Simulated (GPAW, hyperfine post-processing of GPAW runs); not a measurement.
# Reading the 7Li spectrum of LiMnO2

Calculated values: DFT, revPBE+U, plane-wave PAW, GPAW setups, collinear spin, scalar-relativistic (GPAW), contact and point-dipole shifts scaled to 298 K with Θ = 0 K (a pure Curie law); spin-only moments, above the ordering temperature.

```xyz
8
Lattice="0.0000 -5.6197 0.0000 -2.7204 -1.4049 0.0000 -0.3527 -1.4049 -4.8063" Properties=species:S:1:pos:R:3 pbc="T T T"
Mn    0.0000    0.0000    0.0000
Mn    0.0000   -2.8099    0.0000
O    -0.7058   -1.4049   -1.1505
O    -0.7058   -4.2148   -1.1505
O    -2.3672   -4.2149   -3.6557
O    -2.3672   -7.0247   -3.6557
Li   -1.5365   -2.8099   -2.4031
Li   -1.5365   -5.6197   -2.4031
```

7Li MAS at 7.05 T (116.7 MHz), 30 kHz, 298 K; contact and dipolar shift alone, no orbital or quadrupolar part; lines under 1.5 % of the strongest are left out. NMR lines, with heights relative to the strongest:

| position (ppm) | intensity |
| --- | --- |
| -2037.7 | 2.5 |
| -1780.5 | 7.9 |
| -1523.4 | 25 |
| -1266.3 | 69 |
| -1009.1 | 100 |
| -752.0 | 75 |
| -494.8 | 56 |
| -237.7 | 23 |
| 19.5 | 31 |
| 276.6 | 36 |
| 533.8 | 36 |
| 790.9 | 26 |
| 1048.1 | 22 |
| 1305.2 | 31 |
| 1562.3 | 23 |
| 1819.5 | 25 |
| 2076.6 | 16 |
| 2333.8 | 23 |
| 2590.9 | 26 |
| 2848.1 | 24 |
| 3105.2 | 17 |
| 3362.4 | 10 |
| 3619.5 | 4.6 |
| 3876.7 | 1.9 |

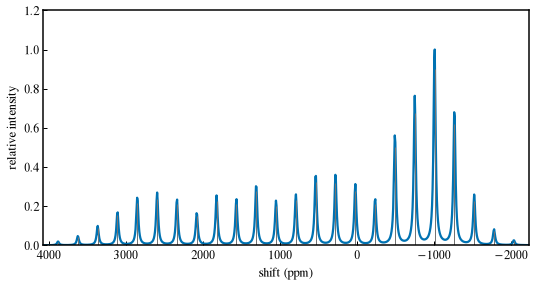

The NMR spectrum, broadened with Lorentzians of width 32 ppm; bars mark the lines.

**Question.** Which lines are isotropic ones rather than spinning sidebands, and which Li atoms give them?

Sidebands are spaced by 257 ppm (the spinning rate over the resonance of 116.7 MHz). An isotropic line need not be the tallest: it is the area-weighted centre of its own family of sidebands, and the one that stays put when the rate is changed. Isotropic shifts: 277 ppm for atom 7 and the 1 atom equivalent to it (12 Mn through links of 87 to 91° (12) and 176° (6)), reduced anisotropy 3248 ppm.

Run time: 69 s on 4 MPI ranks of Arm Neoverse V1, shared host (GPAW, SCF, revPBE+U, spin-polarised, LiMnO2, 8 atoms, k-mesh 4×7×4, cutoff 500 eV).

[Logs are printed without paths, hosts, clocks, repeated set-up lines and the standing remarks that a program may print on its own settings, such as how far it seeks lower states.]

[Hosts, paths, dates, database ids (printed as entryN), source tags and the programs' standing remarks are cut or masked in the printed files.]
